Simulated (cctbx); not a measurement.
# Measured and computed structure factors of Fe

Fe (space group Im3̄m, No. 229), a = 2.863 Å. The computed values come from a PBE density from GPAW (a 900 eV cutoff and 24 × 24 × 24 k-points); “free atoms” stands for superposed spherical atoms, computed with PBE as well. The run is spin-polarised and started ferromagnetic. The measured values come from quantitative convergent-beam electron diffraction near zone axes, 10 to 20 patterns a value, Debye–Waller factors refined with them and taken out, at 100 K (X. Sang, A. Kulovits, G. Wang and J. Wiezorek, arXiv:1210.6381 (2012)). Values are per atom (the cell's value over the absolute value of its phase sum).

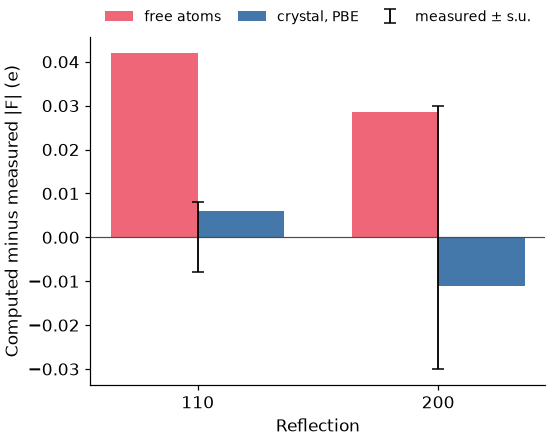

| reflection | measured (e) | free atoms (e) | crystal (e) |
| --- | --- | --- | --- |
| 110 | 18.311 ± 0.008 | 18.353 | 18.317 |
| 200 | 15.17 ± 0.03 | 15.198 | 15.159 |

Summed over the reflections shown, the free atoms miss the measurement by 0.21 % and the crystal's density by 0.051 %. Bonding explains most of this misfit. The largest miss of the computed density is on 200: 15.159 e against 15.17 ± 0.03 e measured.

Measured cost of this study's runs, whether or not they are used above (Fe), on shared hosts:

| program | run | level | atoms | k-mesh | cutoff | hardware | wall time |
| --- | --- | --- | --- | --- | --- | --- | --- |
| GPAW | SCF and density | PBE, spin-polarised | 1 | 24×24×24 | 900 eV | 4 MPI ranks of Arm Neoverse V2 | 30 s |
| cctbx | structure factors | – | – | – | – | 1 thread of Arm Neoverse V2 | 0.24 s |

Each time is that of one step. Some steps read the files of earlier runs, which need not all be listed here.
